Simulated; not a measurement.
Phonon calculation of PbO

PbO (P4/nmm, 4 atoms in the cell), computed with DFT, PBEsol, PAW with the program's default frozen-core files, scalar-relativistic; harmonic phonons by finite displacements, no spin polarisation.

The structure derives from an entry of the Crystallography Open Database. It belongs to a series of runs on one base structure; here: zone-centre phonons by PAW under 2 GPa.

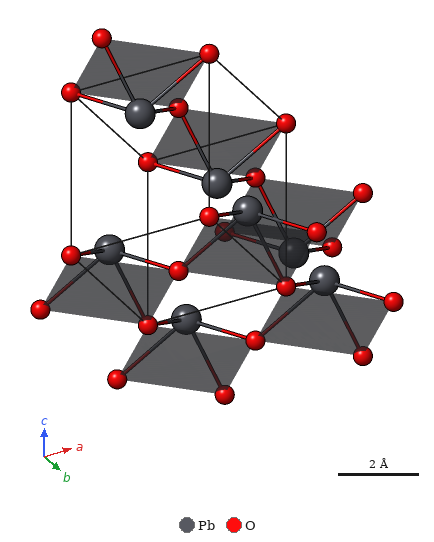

**Figure 1.** The input geometry (polyhedral view of the cell of the calculation, repeated 1 × 2 × 1, seen at an oblique angle; polyhedra are completed across the faces of the cell).

The input
```yaml
crystal:
  lattice:
    - [3.97128130783, 0.0, 0.0]
    - [0.0, 3.97128130783, 0.0]
    - [0.0, 0.0, 4.74058328475]
  atoms:
    - { symbol: Pb, position: [0.0, 0.5, 0.248876549377] }
    - { symbol: Pb, position: [0.5, 0.0, 0.751123450623] }
    - { symbol: O, position: [0.0, 0.0, 0.0] }
    - { symbol: O, position: [0.5, 0.5, 0.0] }
kpoints:
  mp_grid: { grid: [6, 6, 6] }
scf:
  occupations: { method: fixed }
hamiltonian:
  xc: pbesol
  pseudopotentials: { kind: paw }
phonons:
  supercell: [1, 1, 1]
```

Machine: 1 thread of Intel Xeon (Sapphire Rapids), 64 GiB of memory available, shared host.

Launched with:
```bash
dft run input.yaml --threads 1 --pin off --max-ram 3072MiB --backend cpu --events-out ev --progress --plain --runs-dir out
```

The program's output
```
Engine: dft, x86_64-unknown-linux-gnu
Pseudopotentials: kind: paw
Pseudopotential: Pb, paw, valence charge 14, recommended cutoff 420 eV (normal), Pb.paw
Pseudopotential: O, paw, valence charge 6, recommended cutoff 420 eV (normal), O.paw
Functional definition: PBEsol
  exchange = pbesol_x
  correlation = pbesol_c
Crystal: 4 atoms, lattice volume = 74.764 Å³
Basis set: ecut = 420 eV, 1487 PW (Γ), exchange–correlation on 54×54×64 points (8 copies of the dense FFT grid, shifted against one another)
Bands: 24, of which v1, the nominal top of the filled ones, is band 20 counted from 1 (19 counted from 0)
Symmetry: 16 space group operations
k-points: 40 of 216
Non-local potential: Pb, projectors of the file, l = 0: 2, l = 1: 2, l = 2: 2, l = 3: 2
Non-local potential: O, projectors of the file, l = 0: 2, l = 1: 2, l = 2: 1
PAW form: soft (Blöchl's): semilocal exchange-correlation on the pseudo side does not see the compensation charge
PAW frozen core: Pb, regenerated for the run's functional, and the local potential with it (the file was generated under x = pbe(κ = 0.804, μ = 0.2195149727645171), c = pbe(β = 0.06672455060314922))
PAW frozen core: O, regenerated for the run's functional, and the local potential with it (the file was generated under x = pbe(κ = 0.804, μ = 0.2195149727645171), c = pbe(β = 0.06672455060314922))
PAW one-centre angular grid: Pb, 590 points (default); XC on 64 Gauss nodes
PAW one-centre angular grid: O, 110 points (default); XC on 64 Gauss nodes
Initial density: superposition of atomic densities (neutral atoms: chi_scale 0, normalization atom), corrected by the library's trained network
Initial wavefunctions: pseudopotential atomic-orbital guess
Functional: x = pbesol(κ = 0.804, μ = 0.12345679012345678), c = pbesol(β = 0.046)
SCF iter   1: F=—  HF=-24630.904305 eV  |F-HF|=—  |Δ(HF+E_count)|=         —  Δρ=1.40e-2  dr2=1.42e-1  ethr=1.77e-3  ⟨swp⟩=5.0  Hψ=3688  notcnv=0  defer=71
preconditioner: auto → Resta (q_TF=auto, 2.458 Å⁻¹)  ε∞=4.1  [insulator: Δε(μ)=0.799 eV  Ē_g=15.315 eV  n_scr=18 (ndim 8)  ℏωp=27.2 eV  f_vac=0.017  ε∞_Penn≈4.1]
SCF iter   2: F=—  HF=-24630.880891 eV  |F-HF|=—  |Δ(HF+E_count)|=   2.34e-2  Δρ=5.79e-3  dr2=2.05e-2  ethr=3.56e-4  ⟨swp⟩=2.2  Hψ=1610  notcnv=0  defer=75
SCF iter   3: F=—  HF=-24630.876632 eV  |F-HF|=—  |Δ(HF+E_count)|=   4.26e-3  Δρ=1.03e-3  dr2=5.25e-4  ethr=5.13e-5  ⟨swp⟩=2.0  Hψ=1292  notcnv=0  defer=76
SCF iter   4: F=—  HF=-24630.876593 eV  |F-HF|=—  |Δ(HF+E_count)|=   3.94e-5  Δρ=2.23e-4  dr2=4.36e-5  ethr=1.31e-6  ⟨swp⟩=2.0  Hψ=1764  notcnv=0  defer=76
SCF iter   5: F=—  HF=-24630.876556 eV  |F-HF|=—  |Δ(HF+E_count)|=   3.68e-5  Δρ=4.76e-5  dr2=2.37e-6  ethr=1.09e-7  ⟨swp⟩=2.0  Hψ=1253  notcnv=0  defer=71
SCF iter   6: F=—  HF=-24630.876554 eV  |F-HF|=—  |Δ(HF+E_count)|=   2.09e-6  Δρ=1.87e-5  dr2=4.27e-7  ethr=5.93e-9  ⟨swp⟩=2.5  Hψ=1495  notcnv=0  defer=65
SCF iter   7: F=—  HF=-24630.876554 eV  |F-HF|=—  |Δ(HF+E_count)|=   9.13e-8  Δρ=4.51e-6  dr2=1.81e-8  ethr=1.07e-9  ⟨swp⟩=2.0  Hψ=1219  notcnv=0  defer=65
SCF iter   8: F=—  HF=-24630.876554 eV  |F-HF|=—  |Δ(HF+E_count)|=   2.28e-9  Δρ=1.70e-6  dr2=2.25e-9  ethr=4.52e-11  ⟨swp⟩=2.0  Hψ=1682  notcnv=0  defer=65
SCF iter   9: F=—  HF=-24630.876554 eV  |F-HF|=—  |Δ(HF+E_count)|=  4.44e-10  Δρ=3.12e-7  dr2=9.57e-11  ethr=5.63e-12  ⟨swp⟩=3.0  Hψ=1735  notcnv=0  defer=65
SCF iter  10: F=-24630.876554 eV  HF=-24630.876554 eV  |F-HF|=1.09e-11  |Δ(HF+E_count)|=  3.64e-12  Δρ=3.56e-8  dr2=9.64e-13  ethr=1.00e-12  ⟨swp⟩=7.9  Hψ=5042  notcnv=0
SCF 1 converged in 10 iterations: F = -24630.876554 eV  dr2 = 9.64e-13
  greatest PAW one-centre occupation: 0.983 electrons in one spin orbital (limit 2), on the Pb atom at site 1 (counted from 0), in its partial waves of l = 2
Symmetry: 1 space group operations
k-points: 112 of 216 (time reversal used)
Initial density: handed on by an earlier stage of this run
Initial wavefunctions: those handed on with the density
iter 1 solved again at ethr=1.46e-8 eV; its pass at ethr=3.10e-3 eV (dr2=5.84e-6 eV) is discarded
SCF iter   1: F=—  HF=-24630.876572 eV  |F-HF|=—  |Δ(HF+E_count)|=         —  Δρ=1.23e-4  dr2=6.70e-6  ethr=1.46e-8  ⟨swp⟩=3.0  Hψ=12857  notcnv=0  defer=209
preconditioner: auto → Resta (q_TF=auto, 2.458 Å⁻¹)  ε∞=4.1  [insulator: Δε(μ)=0.942 eV  Ē_g=15.362 eV  n_scr=18 (ndim 8)  ℏωp=27.2 eV  f_vac=0.015  ε∞_Penn≈4.1]
SCF iter   2: F=—  HF=-24630.876531 eV  |F-HF|=—  |Δ(HF+E_count)|=   4.03e-5  Δρ=6.48e-5  dr2=2.20e-6  ethr=1.46e-8  ⟨swp⟩=1.0  Hψ=2688  notcnv=0  defer=149
SCF iter   3: F=—  HF=-24630.876532 eV  |F-HF|=—  |Δ(HF+E_count)|=   5.08e-7  Δρ=9.19e-6  dr2=5.89e-8  ethr=5.51e-9  ⟨swp⟩=2.8  Hψ=4777  notcnv=0  defer=153
SCF iter   4: F=—  HF=-24630.876532 eV  |F-HF|=—  |Δ(HF+E_count)|=   1.58e-8  Δρ=1.10e-5  dr2=8.18e-8  ethr=1.47e-10  ⟨swp⟩=2.2  Hψ=4957  notcnv=0  defer=153
SCF iter   5: F=—  HF=-24630.876532 eV  |F-HF|=—  |Δ(HF+E_count)|=   1.32e-8  Δρ=1.66e-6  dr2=1.83e-9  ethr=1.47e-10  ⟨swp⟩=2.0  Hψ=3520  notcnv=0  defer=153
SCF iter   6: F=—  HF=-24630.876532 eV  |F-HF|=—  |Δ(HF+E_count)|=  7.17e-10  Δρ=1.16e-6  dr2=9.12e-10  ethr=4.58e-12  ⟨swp⟩=2.0  Hψ=4284  notcnv=0  defer=153
SCF iter   7: F=—  HF=-24630.876532 eV  |F-HF|=—  |Δ(HF+E_count)|=  1.46e-10  Δρ=2.38e-7  dr2=3.72e-11  ethr=2.28e-12  ⟨swp⟩=2.0  Hψ=3392  notcnv=0  defer=153
SCF iter   8: F=-24630.876532 eV  HF=-24630.876532 eV  |F-HF|=0.00e0  |Δ(HF+E_count)|=  2.55e-11  Δρ=4.48e-8  dr2=1.56e-12  ethr=1.00e-12  ⟨swp⟩=7.0  Hψ=13397  notcnv=0
SCF 2 converged in 8 iterations: F = -24630.876532 eV  dr2 = 1.56e-12
  greatest PAW one-centre occupation: 0.983 electrons in one spin orbital (limit 2), on the Pb atom at site 0 (counted from 0), in its partial waves of l = 2
Symmetry: 2 space group operations
k-points: 68 of 216 (time reversal used)
iter 1 solved again at ethr=1.17e-8 eV; its pass at ethr=3.10e-3 eV (dr2=4.70e-6 eV) is discarded
SCF iter   1: F=—  HF=-24630.876570 eV  |F-HF|=—  |Δ(HF+E_count)|=         —  Δρ=1.09e-4  dr2=5.87e-6  ethr=1.17e-8  ⟨swp⟩=3.0  Hψ=8787  notcnv=0  defer=131
preconditioner: auto → Resta (q_TF=auto, 2.458 Å⁻¹)  ε∞=4.1  [insulator: Δε(μ)=0.938 eV  Ē_g=15.360 eV  n_scr=18 (ndim 8)  ℏωp=27.2 eV  f_vac=0.015  ε∞_Penn≈4.1]
SCF iter   2: F=—  HF=-24630.876531 eV  |F-HF|=—  |Δ(HF+E_count)|=   3.91e-5  Δρ=5.06e-5  dr2=1.30e-6  ethr=1.17e-8  ⟨swp⟩=2.8  Hψ=2944  notcnv=0  defer=93
SCF iter   3: F=—  HF=-24630.876531 eV  |F-HF|=—  |Δ(HF+E_count)|=   3.29e-7  Δρ=2.79e-5  dr2=4.42e-7  ethr=3.25e-9  ⟨swp⟩=2.9  Hψ=2962  notcnv=0  defer=85
SCF iter   4: F=—  HF=-24630.876531 eV  |F-HF|=—  |Δ(HF+E_count)|=   6.71e-8  Δρ=6.25e-6  dr2=3.33e-8  ethr=1.10e-9  ⟨swp⟩=2.0  Hψ=2048  notcnv=0  defer=85
SCF iter   5: F=—  HF=-24630.876531 eV  |F-HF|=—  |Δ(HF+E_count)|=   3.10e-9  Δρ=1.33e-6  dr2=1.62e-9  ethr=8.33e-11  ⟨swp⟩=2.7  Hψ=2951  notcnv=0  defer=85
SCF iter   6: F=—  HF=-24630.876531 eV  |F-HF|=—  |Δ(HF+E_count)|=  8.59e-10  Δρ=2.79e-7  dr2=7.07e-11  ethr=4.04e-12  ⟨swp⟩=2.7  Hψ=2810  notcnv=0  defer=85
SCF iter   7: F=-24630.876531 eV  HF=-24630.876531 eV  |F-HF|=1.09e-11  |Δ(HF+E_count)|=  7.64e-11  Δρ=6.42e-8  dr2=4.16e-12  ethr=1.00e-12  ⟨swp⟩=6.2  Hψ=8565  notcnv=0
SCF 3 converged in 7 iterations: F = -24630.876531 eV  dr2 = 4.16e-12
iter 1 solved again at ethr=3.09e-12 eV; its pass at ethr=3.10e-3 eV (dr2=1.24e-9 eV) is discarded
SCF iter   1: F=—  HF=-24630.876569 eV  |F-HF|=—  |Δ(HF+E_count)|=         —  Δρ=1.40e-6  dr2=5.83e-10  ethr=3.09e-12  ⟨swp⟩=3.0  Hψ=8530  notcnv=0  defer=87
preconditioner: auto → Resta (q_TF=auto, 2.458 Å⁻¹)  ε∞=4.1  [insulator: Δε(μ)=0.945 eV  Ē_g=15.364 eV  n_scr=18 (ndim 8)  ℏωp=27.2 eV  f_vac=0.015  ε∞_Penn≈4.1]
SCF iter   2: F=—  HF=-24630.876530 eV  |F-HF|=—  |Δ(HF+E_count)|=   3.94e-5  Δρ=8.79e-7  dr2=3.38e-10  ethr=1.46e-12  ⟨swp⟩=2.7  Hψ=3062  notcnv=0  defer=87
SCF iter   3: F=—  HF=-24630.876530 eV  |F-HF|=—  |Δ(HF+E_count)|=  5.82e-11  Δρ=4.92e-7  dr2=5.24e-11  ethr=1.00e-12  ⟨swp⟩=1.9  Hψ=1870  notcnv=0  defer=87
SCF iter   4: F=-24630.876530 eV  HF=-24630.876530 eV  |F-HF|=7.28e-12  |Δ(HF+E_count)|=  3.64e-12  Δρ=8.87e-8  dr2=2.03e-12  ethr=1.00e-12  ⟨swp⟩=6.0  Hψ=8432  notcnv=0
SCF 4 converged in 4 iterations: F = -24630.876530 eV  dr2 = 2.03e-12
SCF converged after 10 iterations
Free energy (F): -24630.876554 eV
Harris-Foulkes:  -24630.876554 eV  (|F-HF|=1.09e-11)
Internal energy: -24630.876554 eV  (E = F + TS)
E sigma→0 (E₀):  -24630.876554 eV
Fermi energy:    9.147681 eV
--- Per-component energies (eV) ---
  E_band       = -78.160156
  E_kinetic    = 928.137282
  E_local      = -2900.911381  (includes V_loc(G=0)·N_el)
  E_nonlocal   = 803.113445
  E_hartree    = 1144.235317
  E_xc         = -583.398252
  E_vxc        = -452.157636  (∫ρ·V_xc dr)
  E_paw        = -20817.886026  (= ΣΔE_a)
  E_vpaw       = -744.817329  (= ΣTr[D̂ρ^β])
  E_aug_tail   = 0.004824  (compensation charges beyond the density's cutoff)
  E_ewald      = -3204.366572
  E_core_change = 0.194809  (= ΣΔE_core)
  E_smearing   = -0.000000  (= −TS)
  E_closure    = 0.000000  (closes the sum)
  Σ components = -24630.876554   (vs F -24630.876554, Δ=0.00e0)
--- Forces (eV/Å), atoms counted from 1 ---
  atom   1  Pb     0.00000000     0.00000000     0.00029612
  atom   2  Pb     0.00000000     0.00000000    -0.00029612
  atom   3  O      0.00000000     0.00000000    -0.00000000
  atom   4  O      0.00000000     0.00000000    -0.00000000
  max |Σ_I F_I| component: 1.11e-16 eV/Å
--- Band table (eV; the first three rows and the last of 40) ---
  k-point 0: bands = ["-9.2623", "-8.6906", "-6.8200", "-6.8200", "-6.7528", "-6.7103", "-6.6495", "-6.5457", "-6.5457", "-6.5432", "-6.5129", "-5.1510", "2.1489", "2.2256", "4.7403", "4.7403", "7.4364", "7.4514", "7.4514", "9.1305", "11.8310", "14.6261", "14.6261", "15.2416"]
  k-point 1: bands = ["-9.2512", "-8.6830", "-6.8055", "-6.8055", "-6.7351", "-6.7256", "-6.6405", "-6.5645", "-6.5645", "-6.5490", "-6.5221", "-5.1448", "1.1590", "3.4073", "4.8005", "4.8005", "7.4202", "7.4455", "7.4455", "9.0469", "11.5099", "13.9461", "13.9461", "14.7389"]
  k-point 2: bands = ["-9.2288", "-8.6673", "-6.7668", "-6.7668", "-6.7564", "-6.6929", "-6.6160", "-6.6120", "-6.6120", "-6.5670", "-6.5468", "-5.1327", "0.4709", "4.5884", "4.9271", "4.9271", "7.3883", "7.4295", "7.4295", "8.6729", "11.1542", "13.1544", "13.1544", "13.6503"]
  k-point 39: bands = ["-8.8525", "-8.8525", "-6.6625", "-6.6625", "-6.6494", "-6.6494", "-6.6038", "-6.6038", "-6.5760", "-6.5760", "-5.6425", "-5.6425", "0.9199", "0.9199", "5.0738", "5.0738", "6.7496", "6.7496", "8.0899", "8.0899", "12.6041", "12.6041", "14.3951", "14.3951"]
--- Phonons: 3 displaced members + reference (amplitude 0.0025 Å, Σ member SCF iterations 19) ---
  symmetry images taken by strict's conditions (phonons.symmetry_images: auto; settled by no image being taken that strict refuses)
  ASR residual: 2.397e-4 → 0.000e0 eV/Å²; symmetrization residual: 4.699e-5 eV/Å²
  largest component of a force at the reference: 3.0e-4 eV/Å
  ASR residual per site (eV/Å²): 1.09e-4 1.09e-4 2.40e-4 2.40e-4
  Γ frequencies (cm⁻¹): 0.00 0.00 0.00 87.00 87.00 148.91 261.63 261.63 348.63 379.76 416.75 416.75
  density of states and harmonic sums: on the 16×16×13 q-mesh, interpolated from the force constants of a 1×1×1 supercell (no non-analytic term)
  largest difference from the sums on the solved wave vectors: F 6.12e-1 eV, S 8.69e-4 and C_V 2.57e-4 eV/K
  zero-point energy: 0.161762 eV/cell   skipped modes (ω ≤ 0): 21, of them read as no rigid motion or as one in doubt: 18 (1.082e-2 modes/cell left out, lowest 0.00 cm⁻¹)   left out of the sums: 9.77e-4 of the cell's modes: C_V's classical limit lies that fraction below 3 k_B per atom; for a crystal, a wire or a layer, F and S can be off by more, and a phonons.interpolated_qmesh denser along its periods is the remedy for the sampling
```

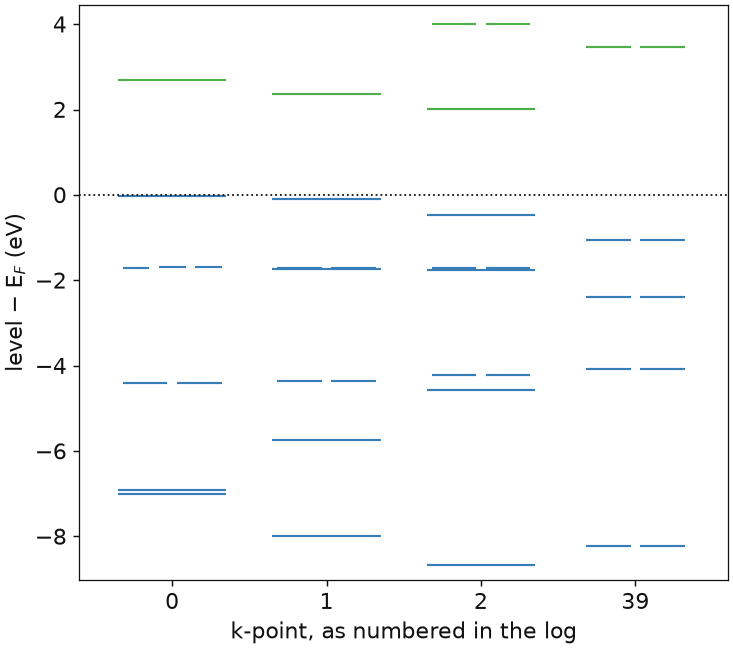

**Figure 2.** Kohn–Sham levels near the Fermi level (dotted) at the few k-points that the log prints; levels within 0.02 eV of each other stand side by side. Among these points the highest filled and lowest empty levels are 2.02 eV apart; the gap on the full mesh, 0.94 eV, has an edge at a point that isn't printed.

Key numbers

```tsv
quantity	value
outcome	converged
space group (tolerance 0.01 Å)	P4/nmm (129)
electrons treated	40
free energy	−24630.8766 eV
Fermi energy	9.148 eV
gap on the k-point mesh	0.94 eV
largest force (length of the vector)	under 0.001 eV/Å
wall time	26 s
peak memory	0.49 GiB
```

Notes

Spin–orbit coupling is left out, which matters for Pb.
